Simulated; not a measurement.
# BSi+ (singlet): correlated methods under varied settings

What do other methods and options give for BSi+ (singlet) at this geometry, and how long do they take?

Method: the settings change from run to run; program: unnamed code, Gaussian basis.

16 further runs of the same task are left out: 5 that didn't finish, 11 set aside as unsound or not needed.

## Step 1: The geometry

The geometry is a PBE0/def2-TZVP stationary point (not a proven minimum) of the parent state, kept for this charge and spin.

2 atoms, charge 1, spin multiplicity 1.

Atoms are counted from 1 here; the program's logs count them from 0.

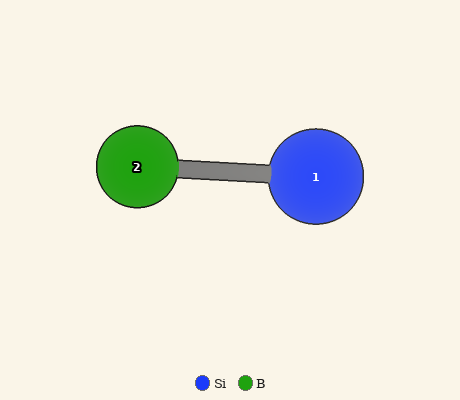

The structure; silicon blue, boron green; atoms are numbered from 1 in the order of the file.

Geometry (Å):

```
Si    0.0000    0.0000    0.0000
B     0.0000    0.0000    1.9192
```

## Step 2: HF/cc-pVDZ

Contents of in.yaml:

```yaml
crystal:
  periodic: [false, false, false]
  atoms:
    - {symbol: Si, position_ang: [0.000000, 0.000000, 0.000000]}
    - {symbol: B, position_ang: [0.000000, 0.000000, 1.919159]}
basis:
  gaussian: {orbitals: cc-pVDZ}
total_charge: 1
magnetization: {spin_polarized: false}
hamiltonian: {xc: hf}
output: {orbitals: {seedname: orbitals}}
```

On the command line:

```
$ dft run in.yaml --threads 1 --pin off --events-out ev --progress --plain --max-ram 2393MiB
```

The log of the run:

```text
Functional definition: HF
  name "HF"
  cite "Fock, Z. Phys. 61, 126 (1930) doi:10.1007/BF01340294"
  parent pbe
  exchange = exact_x
  correlation = 0
318 factors; integrals over basis functions are off by at most 1.1e-3 eV
mean field evaluation 1: about -8519.1491 eV, gradient 5.0e0 eV
mean field evaluation 2: about -8519.1516 eV, gradient 5.0e0 eV
mean field evaluation 4: about -8519.3446 eV, gradient 1.2e0 eV
mean field evaluation 8: about -8519.3932 eV, gradient 5.0e-2 eV
mean field evaluation 16: about -8519.5464 eV, gradient 1.1e-1 eV
mean field evaluation 32: about -8518.9779 eV, gradient 5.3e0 eV
mean field evaluation 64: about -8519.5447 eV, gradient 1.9e-1 eV
mean field evaluation 96: about -8519.3731 eV, gradient 7.9e-1 eV
mean field -8519.54535700 eV, -313.0875171145 hartree, gradient 1.7e-5 eV, S^2 0.000000; 7 other end points of the search recorded, 0 dependent functions left out
reference -8519.54535700 eV, -313.0875171145 hartree; 9, 9 occupied and 23, 23 virtual orbitals, 318 factors
Total energy: -8519.54535700 eV, -313.0875171145 hartree
```

Run time: 0.33 s. Hardware: 1 thread of Intel Xeon Platinum 8175M at 2.50GHz, shared host.

## Step 3: HF/cc-pVDZ

in.yaml, as its differences from that of step 2:

```diff
@@ -8,4 +8,4 @@
 total_charge: 1
-magnetization: {spin_polarized: false}
+magnetization: {spin_polarized: true, initial_magnetization: 0}
 hamiltonian: {xc: hf}
-output: {orbitals: {seedname: orbitals}}
+output: {forces: true, orbitals: {seedname: orbitals}}
```

Launched as before.

The log of the run:

```text
Functional definition: HF
  name "HF"
  cite "Fock, Z. Phys. 61, 126 (1930) doi:10.1007/BF01340294"
  parent pbe
  exchange = exact_x
  correlation = 0
318 factors; integrals over basis functions are off by at most 1.1e-3 eV
mean field evaluation 1: about -8519.0445 eV, gradient 3.5e0 eV
mean field evaluation 2: about -8519.1500 eV, gradient 3.5e0 eV
mean field evaluation 4: about -8519.3454 eV, gradient 8.5e-1 eV
mean field evaluation 8: about -8519.3933 eV, gradient 3.2e-3 eV
mean field evaluation 16: about -8519.5416 eV, gradient 1.1e0 eV
mean field evaluation 32: about -8521.2291 eV, gradient 7.8e-2 eV
mean field evaluation 64: about -8520.7653 eV, gradient 5.8e-1 eV
mean field evaluation 96: about -8520.2848 eV, gradient 6.1e-1 eV
mean field evaluation 128: about -8521.0896 eV, gradient 7.3e-1 eV
mean field evaluation 160: about -8521.1074 eV, gradient 6.8e-1 eV
mean field evaluation 192: about -8520.8301 eV, gradient 2.0e0 eV
mean field evaluation 224: about -8520.1597 eV, gradient 2.9e0 eV
mean field evaluation 256: about -8517.7487 eV, gradient 6.2e0 eV
mean field evaluation 288: about -8521.2486 eV, gradient 9.7e-2 eV
mean field evaluation 320: about -8521.2087 eV, gradient 4.5e-1 eV
mean field evaluation 352: about -8520.8172 eV, gradient 7.0e-1 eV
mean field evaluation 384: about -8519.3683 eV, gradient 5.6e-1 eV
mean field evaluation 416: about -8519.9948 eV, gradient 4.6e0 eV
mean field -8521.25372052 eV, -313.1502983157 hartree, gradient 2.2e-6 eV, S^2 1.227887; 12 other end points of the search recorded, 0 dependent functions left out
the calculation of the forces begins
reference -8521.25372052 eV, -313.1502983157 hartree; 9, 9 occupied and 23, 23 virtual orbitals, 318 factors
Total energy: -8521.25372052 eV, -313.1502983157 hartree
Atom 0 at     0.000000     0.000000     0.000000 Å, force     0.000000     0.000000    -2.356705 eV/Å
Atom 1 at     0.000000     0.000000     1.919159 Å, force    -0.000000    -0.000000     2.356705 eV/Å
Dipole moment:    -0.065274     0.000000     0.297984 e Å
```

It took 1.2 s on 1 thread of Intel Xeon Platinum 8175M at 2.50GHz, shared host.

From the report: ⟨S²⟩ of the determinant 1.228 (pure singlet: 0.00). The determinant is far from a pure spin state, so its energy mixes those of several spin states (harmless only where they are near-degenerate, as at dissociation).

## Step 4: CCSDT(Q)/B on RHF/cc-pVDZ

Contents of in.yaml:

```yaml
crystal:
  periodic: [false, false, false]
  atoms:
    - {symbol: Si, position_ang: [0.000000, 0.000000, 0.000000]}
    - {symbol: B, position_ang: [0.000000, 0.000000, 1.919159]}
basis:
  gaussian: {orbitals: cc-pVDZ, point_charges: [{charge: -1.00, position_ang: [3.450, 0.341, 0.947]}]}
total_charge: 1
magnetization: {spin_polarized: false}
correlation: {method: ccsdt_q_b, electrons: outside_noble_gas, diis_vectors: 12}
output: {forces: true}
```

The command is unchanged.

The log of the run:

```text
Functional definition: HF
  name "HF"
  cite "Fock, Z. Phys. 61, 126 (1930) doi:10.1007/BF01340294"
  parent pbe
  exchange = exact_x
  correlation = 0
576 factors; integrals over basis functions are off by at most 1.0e-7 eV
mean field evaluation 1: about -8523.4542 eV, gradient 5.1e0 eV
mean field evaluation 2: about -8523.4565 eV, gradient 5.1e0 eV
mean field evaluation 4: about -8523.6592 eV, gradient 1.1e0 eV
mean field evaluation 8: about -8523.7078 eV, gradient 5.9e-2 eV
mean field evaluation 16: about -8523.7078 eV, gradient 1.2e-3 eV
mean field evaluation 32: about -8523.7023 eV, gradient 3.3e-1 eV
mean field evaluation 64: about -8523.6648 eV, gradient 4.3e0 eV
mean field evaluation 96: about -8524.0239 eV, gradient 6.3e-1 eV
mean field evaluation 128: about -8524.0479 eV, gradient 5.0e-2 eV
mean field evaluation 160: about -8507.3255 eV, gradient 2.8e1 eV
mean field evaluation 192: about -8523.6919 eV, gradient 2.7e0 eV
mean field evaluation 224: about -8523.2885 eV, gradient 3.7e0 eV
mean field evaluation 256: about -8523.5401 eV, gradient 1.7e0 eV
mean field evaluation 288: about -8524.0231 eV, gradient 3.0e-3 eV
mean field -8524.04879045 eV, -313.2530152413 hartree, gradient 1.4e-6 eV, S^2 0.000000; 12 other end points of the search recorded, 0 dependent functions left out; unrestricted orbitals would lower it
mean field evaluation 320: about -8524.9444 eV, gradient 4.8e0 eV
determinant -8524.04879045 eV, -313.2530152413 hartree, with singles and doubles -8528.15754995 eV, -313.4040093680 hartree
determinant -8524.02312803 eV, -313.2520721647 hartree, with singles and doubles -8528.02072247 eV, -313.3989810506 hartree
determinant -8523.70783485 eV, -313.2404853539 hartree, with singles and doubles -8528.25011068 eV, -313.4074109118 hartree
determinant -8522.99336764 eV, -313.2142291685 hartree, with singles and doubles -8527.63204087 eV, -313.3846972654 hartree
determinant -8524.04879045 eV, -313.2530152413 hartree, with singles and doubles -8528.26375783 eV, -313.4079124354 hartree
determinant -8524.02312803 eV, -313.2520721647 hartree, with singles and doubles -8528.04685275 eV, -313.3999413209 hartree
determinant -8523.70783485 eV, -313.2404853539 hartree, with singles and doubles -8528.25116692 eV, -313.4074497281 hartree
mean field evaluation 352: about -8523.7079 eV, gradient 4.1e-3 eV
mean field evaluation 384: about -8525.6060 eV, gradient 1.0e0 eV
mean field evaluation 416: about -8524.4863 eV, gradient 1.0e0 eV
mean field evaluation 448: about -8523.3533 eV, gradient 3.6e0 eV
mean field evaluation 480: about -8525.5335 eV, gradient 5.7e-1 eV
mean field evaluation 512: about -8525.6502 eV, gradient 1.4e-1 eV
mean field evaluation 544: about -8525.5596 eV, gradient 1.4e0 eV
mean field evaluation 576: about -8525.3371 eV, gradient 3.6e-1 eV
mean field evaluation 608: about -8525.6418 eV, gradient 6.7e-1 eV
unrestricted determinant -8525.66878198 eV, -313.3125488318 hartree, S^2 1.1068
6 core orbitals not correlated: weight in the atoms' cores, before any rotation towards them, 1.000 or more for the frozen orbitals, at most 0.000 for the correlated occupied ones
reference -8523.70783485 eV, -313.2404853539 hartree; 3, 3 occupied and 23, 23 virtual orbitals, 576 factors
second order -3.46924800 eV of doubles, -0.00000000 eV of singles
cycle   1  -4.02055234 eV  change   -5.5e-1 eV  update   1.3e-1
cycle   2  -4.45939292 eV  change   -4.4e-1 eV  update   7.3e-2
cycle   3  -4.84355281 eV  change   -3.8e-1 eV  update   5.0e-2
cycle   4  -4.82759782 eV  change    1.6e-2 eV  update   2.2e-2
cycle   5  -4.85756694 eV  change   -3.0e-2 eV  update   1.5e-2
cycle   6  -4.87437392 eV  change   -1.7e-2 eV  update   7.4e-3
cycle   7  -4.86524742 eV  change    9.1e-3 eV  update   5.3e-3
cycle   8  -4.86616104 eV  change   -9.1e-4 eV  update   4.5e-3
cycle   9  -4.87835642 eV  change   -1.2e-2 eV  update   3.5e-3
cycle  10  -4.87343379 eV  change    4.9e-3 eV  update   2.5e-3
cycle  11  -4.87278831 eV  change    6.5e-4 eV  update   1.9e-3
cycle  12  -4.87536924 eV  change   -2.6e-3 eV  update   1.7e-3
cycle  13  -4.87585319 eV  change   -4.8e-4 eV  update   1.5e-3
cycle  14  -4.87509098 eV  change    7.6e-4 eV  update   1.2e-3
cycle  15  -4.87724406 eV  change   -2.2e-3 eV  update   8.8e-4
cycle  16  -4.87769027 eV  change   -4.5e-4 eV  update   5.7e-4
cycle  17  -4.87797639 eV  change   -2.9e-4 eV  update   3.9e-4
cycle  18  -4.87779373 eV  change    1.8e-4 eV  update   3.2e-4
cycle  19  -4.87762789 eV  change    1.7e-4 eV  update   2.7e-4
cycle  20  -4.87779275 eV  change   -1.6e-4 eV  update   2.3e-4
cycle  21  -4.87781758 eV  change   -2.5e-5 eV  update   1.8e-4
cycle  22  -4.87773753 eV  change    8.0e-5 eV  update   1.2e-4
cycle  23  -4.87776337 eV  change   -2.6e-5 eV  update   5.5e-5
cycle  24  -4.87777753 eV  change   -1.4e-5 eV  update   3.0e-5
cycle  25  -4.87776824 eV  change    9.3e-6 eV  update   1.7e-5
cycle  26  -4.87775332 eV  change    1.5e-5 eV  update   9.5e-6
cycle  27  -4.87774801 eV  change    5.3e-6 eV  update   5.4e-6
cycle  28  -4.87775284 eV  change   -4.8e-6 eV  update   3.5e-6
cycle  29  -4.87775638 eV  change   -3.5e-6 eV  update   2.0e-6
cycle  30  -4.87775627 eV  change    1.1e-7 eV  update   1.2e-6
cycle  31  -4.87775391 eV  change    2.4e-6 eV  update   6.6e-7
cycle  32  -4.87775357 eV  change    3.4e-7 eV  update   3.9e-7
cycle  33  -4.87775324 eV  change    3.4e-7 eV  update   2.5e-7
perturbative correction -0.03867589 eV, -0.0014213127 hartree
the calculation of the forces begins
Total energy: -8528.62426397 eV, -313.4211607918 hartree
Atom 0 at     0.000000     0.000000     0.000000 Å, force     0.916374     0.090575    -1.132007 eV/Å
Atom 1 at     0.000000     0.000000     1.919159 Å, force     0.409044     0.040430     1.268283 eV/Å
Dipole moment:     0.252773     0.024984     0.162171 e Å
```

Run time: 8.5 s. Hardware: 1 thread of Intel Xeon Platinum 8175M at 2.50GHz, shared host.

From the report: correlation -4.9164 eV; T1 0.051; largest double amplitude 0.19.

## Step 5: CISD/cc-pVDZ

Contents of in.yaml:

```yaml
crystal:
  periodic: [false, false, false]
  atoms:
    - {symbol: Si, position_ang: [0.000000, 0.000000, 0.000000]}
    - {symbol: B, position_ang: [0.000000, 0.000000, 1.919159]}
basis:
  gaussian: {orbitals: cc-pVDZ}
total_charge: 1
correlation: {active_space: {ras: {orbitals: [3, 0, 23], electrons: 6, max_holes: 2, max_particles: 2}, fixed_orbitals: true}}
accuracy: high
```

The command is unchanged.

The log of the run:

```text
Functional definition: HF
  name "HF"
  cite "Fock, Z. Phys. 61, 126 (1930) doi:10.1007/BF01340294"
  parent pbe
  exchange = exact_x
  correlation = 0
618 factors; integrals over basis functions are off by at most 3.1e-9 eV
mean field evaluation 1: about -8519.1475 eV, gradient 5.0e0 eV
mean field evaluation 2: about -8519.1511 eV, gradient 5.0e0 eV
mean field evaluation 4: about -8519.3446 eV, gradient 1.2e0 eV
mean field evaluation 8: about -8519.3933 eV, gradient 5.1e-2 eV
mean field evaluation 16: about -8519.3933 eV, gradient 2.4e-8 eV
mean field evaluation 32: about -8519.1475 eV, gradient 5.0e0 eV
mean field evaluation 64: about -8519.2759 eV, gradient 1.4e0 eV
mean field evaluation 96: about -8519.4137 eV, gradient 3.2e-1 eV
mean field evaluation 128: about -8519.5454 eV, gradient 3.3e-8 eV
mean field -8519.54536112 eV, -313.0875172661 hartree, gradient 3.3e-8 eV, S^2 0.000000; 12 other end points of the search recorded, 0 dependent functions left out
reference -8519.54536112 eV, -313.0875172661 hartree; 9, 9 occupied and 23, 23 virtual orbitals, 618 factors
state -8523.49057694 eV, -313.2325012730 hartree
Total energy: -8523.49057694 eV, -313.2325012730 hartree
```

Wall time 0.88 s (1 thread of Intel Xeon Platinum 8175M at 2.50GHz, shared host).

From the report: 3,490 determinants.

## Step 6: BCCD(T) on RHF/6-31++G**

Contents of in.yaml:

```yaml
crystal:
  periodic: [false, false, false]
  atoms:
    - {symbol: Si, position_ang: [0.000000, 0.000000, 0.000000]}
    - {symbol: B, position_ang: [0.000000, 0.000000, 1.919159]}
basis:
  gaussian: {orbitals: "6-31++G**", fitting: {mean_field: def2-universal-jkfit}}
total_charge: 1
magnetization: {spin_polarized: false}
correlation: {method: bccd_t, electrons: valence}
accuracy: high
output: {forces: true}
```

Same command.

The log of the run:

```text
Functional definition: HF
  name "HF"
  cite "Fock, Z. Phys. 61, 126 (1930) doi:10.1007/BF01340294"
  parent pbe
  exchange = exact_x
  correlation = 0
203 factors; integrals over basis functions are off by at most 7.5e-2 eV
mean field evaluation 1: about -8518.5188 eV, gradient 6.5e0 eV
mean field evaluation 2: about -8518.7091 eV, gradient 2.3e0 eV
mean field evaluation 4: about -8518.7903 eV, gradient 8.9e-1 eV
mean field evaluation 8: about -8518.8228 eV, gradient 6.5e-9 eV
mean field evaluation 16: about -8518.5187 eV, gradient 6.5e0 eV
mean field evaluation 32: about -8518.8228 eV, gradient 5.6e-3 eV
mean field evaluation 64: about -8504.5106 eV, gradient 1.1e1 eV
mean field evaluation 96: about -8512.2877 eV, gradient 1.6e1 eV
mean field evaluation 128: about -8518.7006 eV, gradient 7.9e-4 eV
mean field evaluation 160: about -8510.6641 eV, gradient 3.1e0 eV
mean field -8518.96534007 eV, -313.0662018856 hartree, gradient 8.8e-9 eV, S^2 0.000000; 12 other end points of the search recorded, 0 dependent functions left out; unrestricted orbitals would lower it
determinant -8518.96534007 eV, -313.0662018856 hartree, with singles and doubles -8523.30137375 eV, -313.2255481842 hartree
determinant -8518.82276946 eV, -313.0609625124 hartree, with singles and doubles -8523.39088793 eV, -313.2288377696 hartree
determinant -8518.70059247 eV, -313.0564725907 hartree, with singles and doubles -8522.68355740 eV, -313.2028438521 hartree
determinant -8518.96534007 eV, -313.0662018856 hartree, with singles and doubles -8523.35757122 eV, -313.2276134030 hartree
determinant -8518.82276946 eV, -313.0609625124 hartree, with singles and doubles -8523.37580260 eV, -313.2282833939 hartree
mean field evaluation 192: about -8518.7609 eV, gradient 1.0e0 eV
mean field evaluation 224: about -8520.0054 eV, gradient 3.3e0 eV
mean field evaluation 256: about -8520.2400 eV, gradient 6.6e-1 eV
mean field evaluation 288: about -8520.6294 eV, gradient 1.5e0 eV
mean field evaluation 320: about -8520.6308 eV, gradient 1.7e0 eV
unrestricted determinant -8520.68756097 eV, -313.1294923361 hartree, S^2 1.2220
6 core orbitals not correlated: weight in the atoms' cores, before any rotation towards them, 1.000 or more for the frozen orbitals, at most 0.000 for the correlated occupied ones
reference -8518.82276946 eV, -313.0609625124 hartree; 3, 3 occupied and 33, 33 virtual orbitals, 203 factors
second order -3.50876237 eV of doubles, -0.00000000 eV of singles
cycle   1  -4.51415628 eV  change    3.9e-2 eV  update   2.2e-2
cycle   2  -4.51680601 eV  change   -2.6e-3 eV  update   7.5e-3
cycle   3  -4.51722014 eV  change   -4.1e-4 eV  update   3.0e-3
cycle   4  -4.51384745 eV  change    3.4e-3 eV  update   1.5e-3
cycle   5  -4.51320860 eV  change    6.4e-4 eV  update   9.8e-4
cycle   6  -4.51306049 eV  change    1.5e-4 eV  update   5.8e-4
cycle   7  -4.51299196 eV  change    6.9e-5 eV  update   2.7e-4
cycle   8  -4.51288704 eV  change    1.0e-4 eV  update   1.3e-4
cycle   9  -4.51282378 eV  change    6.3e-5 eV  update   6.9e-5
cycle  10  -4.51279306 eV  change    3.1e-5 eV  update   2.6e-5
cycle  11  -4.51279814 eV  change   -5.1e-6 eV  update   1.1e-5
cycle  12  -4.51279962 eV  change   -1.5e-6 eV  update   7.4e-6
cycle  13  -4.51280510 eV  change   -5.5e-6 eV  update   5.2e-6
cycle  14  -4.51280740 eV  change   -2.3e-6 eV  update   3.0e-6
cycle  15  -4.51280729 eV  change    1.1e-7 eV  update   1.4e-6
cycle  16  -4.51280701 eV  change    2.8e-7 eV  update   7.3e-7
cycle  17  -4.51280767 eV  change   -6.7e-7 eV  update   4.9e-7
cycle  18  -4.51280750 eV  change    1.7e-7 eV  update   3.9e-7
cycle  19  -4.51280745 eV  change    5.0e-8 eV  update   3.8e-7
cycle  20  -4.51280725 eV  change    1.9e-7 eV  update   3.7e-7
cycle  21  -4.51280728 eV  change   -2.6e-8 eV  update   3.6e-7
cycle  22  -4.51280714 eV  change    1.4e-7 eV  update   3.5e-7
cycle  23  -4.51280708 eV  change    6.0e-8 eV  update   3.4e-7
cycle  24  -4.51280718 eV  change   -9.6e-8 eV  update   3.1e-7
cycle  25  -4.51280741 eV  change   -2.4e-7 eV  update   2.1e-7
cycle  26  -4.51280741 eV  change    3.9e-9 eV  update   1.5e-7
cycle  27  -4.51280726 eV  change    1.5e-7 eV  update   8.0e-8
cycle  28  -4.51280725 eV  change    1.6e-8 eV  update   4.0e-8
cycle  29  -4.51280722 eV  change    2.5e-8 eV  update   1.6e-8
cycle  30  -4.51280722 eV  change  -4.4e-10 eV  update   7.3e-9
cycle  31  -4.51280722 eV  change    1.7e-9 eV  update   2.6e-9
cycle  32  -4.51280722 eV  change   2.9e-11 eV  update   1.0e-9
cycle  33  -4.51280722 eV  change  -3.0e-10 eV  update  4.2e-10
perturbative correction -0.32871605 eV, -0.0120800920 hartree
the calculation of the forces begins
Total energy: -8523.66429273 eV, -313.2388852108 hartree
Atom 0 at     0.000000     0.000000     0.000000 Å, force     0.000000     0.000000    -1.012979 eV/Å
Atom 1 at     0.000000     0.000000     1.919159 Å, force    -0.000000    -0.000000     1.012979 eV/Å
Dipole moment:     0.000000    -0.000000     0.151469 e Å
```

Wall time 2.8 s (1 thread of Intel Xeon Platinum 8175M at 2.50GHz, shared host).

From the report: correlation -4.8415 eV; largest double amplitude 0.17.

## Step 7: MP2 on UHF/cc-pVDZ

Contents of in.yaml:

```yaml
crystal:
  periodic: [false, false, false]
  atoms:
    - {symbol: Si, position_ang: [0.000000, 0.000000, 0.000000]}
    - {symbol: B, position_ang: [0.000000, 0.000000, 1.919159]}
basis:
  gaussian: {orbitals: cc-pVDZ}
total_charge: 1
magnetization: {spin_polarized: true, initial_magnetization: 0}
hamiltonian: {pseudopotentials: {relativity: scalar}}
correlation: {method: mp2, electrons: valence}
```

Same command.

The log of the run:

```text
Functional definition: HF
  name "HF"
  cite "Fock, Z. Phys. 61, 126 (1930) doi:10.1007/BF01340294"
  parent pbe
  exchange = exact_x
  correlation = 0
318 factors; integrals over basis functions are off by at most 1.1e-3 eV
mean field evaluation 1: about -8534.0049 eV, gradient 3.5e0 eV
mean field evaluation 2: about -8534.1095 eV, gradient 3.5e0 eV
mean field evaluation 4: about -8534.3047 eV, gradient 8.5e-1 eV
mean field evaluation 8: about -8534.3522 eV, gradient 3.1e-3 eV
mean field evaluation 16: about -8534.5122 eV, gradient 1.1e0 eV
mean field evaluation 32: about -8536.1877 eV, gradient 7.6e-2 eV
mean field evaluation 64: about -8535.7292 eV, gradient 5.7e-2 eV
mean field evaluation 96: about -8535.1460 eV, gradient 1.7e-4 eV
mean field evaluation 128: about -8535.0009 eV, gradient 8.4e0 eV
mean field evaluation 160: about -8535.7293 eV, gradient 4.9e-3 eV
mean field evaluation 192: about -8535.1460 eV, gradient 1.1e-4 eV
mean field evaluation 224: about -8536.2022 eV, gradient 3.5e-1 eV
mean field evaluation 256: about -8536.2030 eV, gradient 2.0e-1 eV
mean field evaluation 288: about -8535.5404 eV, gradient 4.2e0 eV
mean field evaluation 320: about -8536.1879 eV, gradient 5.2e-4 eV
mean field evaluation 352: about -8536.1879 eV, gradient 1.5e-6 eV
mean field -8536.20970954 eV, -313.6999207747 hartree, gradient 2.6e-6 eV, S^2 1.218087; 24 other end points of the search recorded, 0 dependent functions left out
6 core orbitals not correlated: weight in the atoms' cores, before any rotation towards them, 1.000 or more for the frozen orbitals, at most 0.000 for the correlated occupied ones
reference -8536.20970954 eV, -313.6999207747 hartree; 3, 3 occupied and 23, 23 virtual orbitals, 318 factors
second order -2.12817667 eV of doubles, -0.00000000 eV of singles
Total energy: -8538.33788620 eV, -313.7781298246 hartree
Relativity: scalar
```

Run time: 1.3 s. Hardware: 1 thread of Intel Xeon Platinum 8175M at 2.50GHz, shared host.

From the report: ⟨S²⟩ of the determinant 1.218 (pure singlet: 0.00). The determinant is far from a pure spin state, so its energy mixes those of several spin states (harmless only where they are near-degenerate, as at dissociation).

(Continued in part 2 of 2.)
